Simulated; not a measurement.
Fermi surface of ThAu$_{2}$ (space group P6/mmm, No. 191) from first principles.

```
Th Au
1.0
     4.74700    0.00000    0.00000
    -2.37350    4.11102    0.00000
     0.00000    0.00000    3.42100
Th Au
1 2
Cartesian
  0.0000 0.0000 0.0000
  0.0000 2.7407 1.7105
  2.3735 1.3703 1.7105
```

Level of theory: DFT PBEsol, scalar-relativistic, plane waves, PAW; levels and slopes on a dense k mesh at the converged density. No spin polarisation. k mesh for the levels: 24×24×30. Unrelaxed database geometry.

Three bands cross the Fermi level; this is a three-dimensional metal. The density of states at the Fermi level is 1.6 states/eV per primitive cell. The intraband plasma frequencies along the cartesian axes x, y and z of the cell as given are 4.1, 4.1 and 4.7 eV.

Band 24: two hole pockets on the Γ–A line (each 0.24 % of the zone); mean Fermi speed 8.6 × 10⁵ m/s.
Band 25: one hole pocket centred at A (5.6 % of the zone), four hole pockets on the H–K line (each 0.43 % of the zone) and six hole pockets on the L–M line (each 0.19 % of the zone); mean Fermi speed 5.2 × 10⁵ m/s.
Band 26: one electron pocket centred at Γ (3.6 % of the zone), three electron pockets centred at L (each 1.5 % of the zone) and two electron pockets centred at H (each 0.39 % of the zone).
A pocket cut by a face of the zone is counted once with the part on the opposite face.

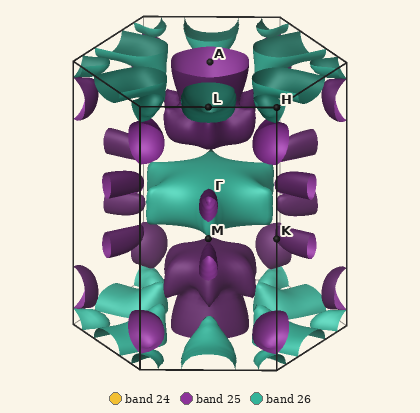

Each colour is one band. The brighter face of a sheet looks towards empty states.

Spin-orbit coupling is left out; with Th and Au it can split, shift or remove sheets. Necks and pockets thinner than about two mesh steps aren't resolved, so separate pockets may in truth be joined.

Timing: the run behind this (3 atoms in its input) took 2.7 min (wall time) on one thread of Arm Neoverse N1, with a peak memory of 1.1 GiB. Launch command: `dft run input.yaml --threads 1 --pin off --max-ram 3072MiB --backend cpu --events-out ev --progress --plain --runs-dir out`. The host was shared, so the time is rough. The program was a development build.
